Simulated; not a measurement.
# ZnO: infrared and Raman lines

Zincite (ZnO, space group P6₃mc, No. 186); a = 3.280 Å and c = 5.294 Å. The modes were computed with PBE by linear response (a plane-wave cutoff of 420 eV and 9 × 9 × 6 k-points), at the computed lattice constants. Each line is drawn with a width of 10 cm⁻¹, chosen for the plot; the lines are those of transverse modes, and the longitudinal ones of polar modes lie higher.

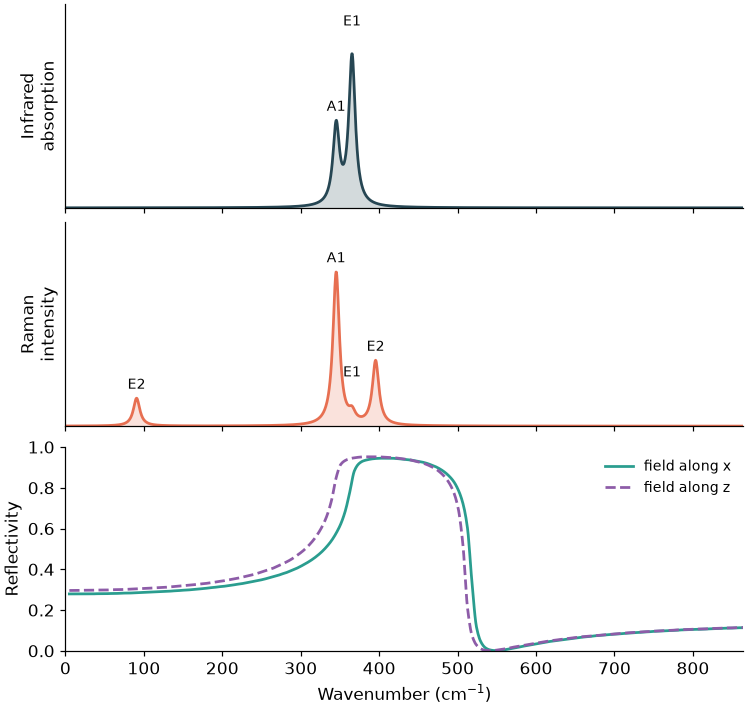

Of the 12 modes at the zone centre three are acoustic. The other 9 lie at six frequencies. In the infrared spectrum the E1 mode at 365.4 cm⁻¹ is the strongest. In the Raman spectrum the A1 mode at 345.2 cm⁻¹ stands out. The crystal lacks a centre of inversion, which lets modes appear in both spectra: 345 and 365 cm⁻¹. The modes at 245 and 509 cm⁻¹ have next to no strength in either spectrum. With the field along x more than 80 % of the light is reflected from about 365 to 500 cm⁻¹: the reststrahlen band. The reflectivity treats each mode as an oscillator whose damping is assumed to be 2 % of its frequency.

```
frequency (cm⁻¹)  modes  infrared (strongest = 100)  Raman (strongest = 100)
            90.7      2                           0                       18
           244.8      1                           0                        0
           345.2      1                          53                      100
           365.4      2                         100                      6.3
           395.5      2                           0                       42
           509.0      1                           0                        0
```

Measured cost: 7.1 min on 4 threads of Arm Neoverse V2, shared host (DFPT phonons and Raman tensors, PBE, ZnO, 4 atoms, k-mesh 9×9×6, cutoff 420 eV).
